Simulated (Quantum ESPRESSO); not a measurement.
# BeSe: infrared and Raman lines

BeSe, cubic, space group F4̄3m (No. 216); a = 5.082 Å. The modes were computed with LDA in Quantum ESPRESSO (a plane-wave cutoff of 1197 eV and 8 × 8 × 8 k-points), at the computed lattice constants. Each line is drawn with a width of 12 cm⁻¹, chosen for the plot; the lines are those of transverse modes, and the longitudinal ones of polar modes lie higher.

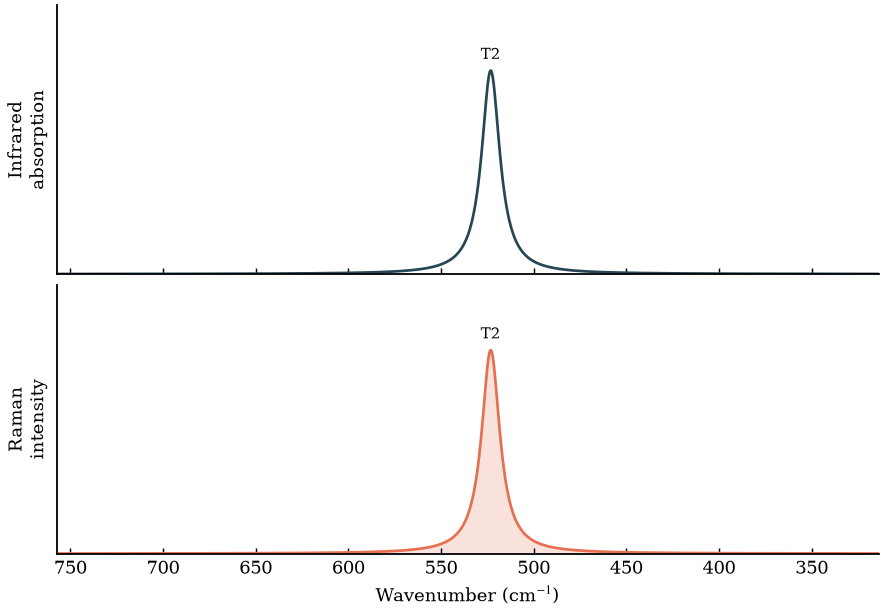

With two atoms in the primitive cell there are 3 optical modes. The two transverse ones lie at 523.2 cm⁻¹; the longitudinal one is lifted by its electric field. The crystal lacks a centre of inversion, which lets a mode appear in both spectra: 523 cm⁻¹.

Measured cost of this study's runs, whether or not they are used above (LDA, BeSe, 2 atoms, k-mesh 8×8×8, cutoff 88 Ry), on shared hosts:

| program | run | hardware | wall time |
| --- | --- | --- | --- |
| Quantum ESPRESSO's pw.x | SCF | 2 MPI ranks of Intel Xeon Platinum 8488C (Sapphire Rapids) | 10 s |
| Quantum ESPRESSO's ph.x | phonons by linear response | 2 MPI ranks of Intel Xeon Platinum 8488C (Sapphire Rapids) | 10 min |
| Quantum ESPRESSO's dynmat.x | zone-centre modes, IR and Raman | 1 thread of Intel Xeon Platinum 8488C (Sapphire Rapids) | 0.69 s |

Each time is that of one step. Some steps read the files of earlier runs, which need not all be listed here.

[This study's Quantum ESPRESSO runs used a patched development version (8.0dev).]
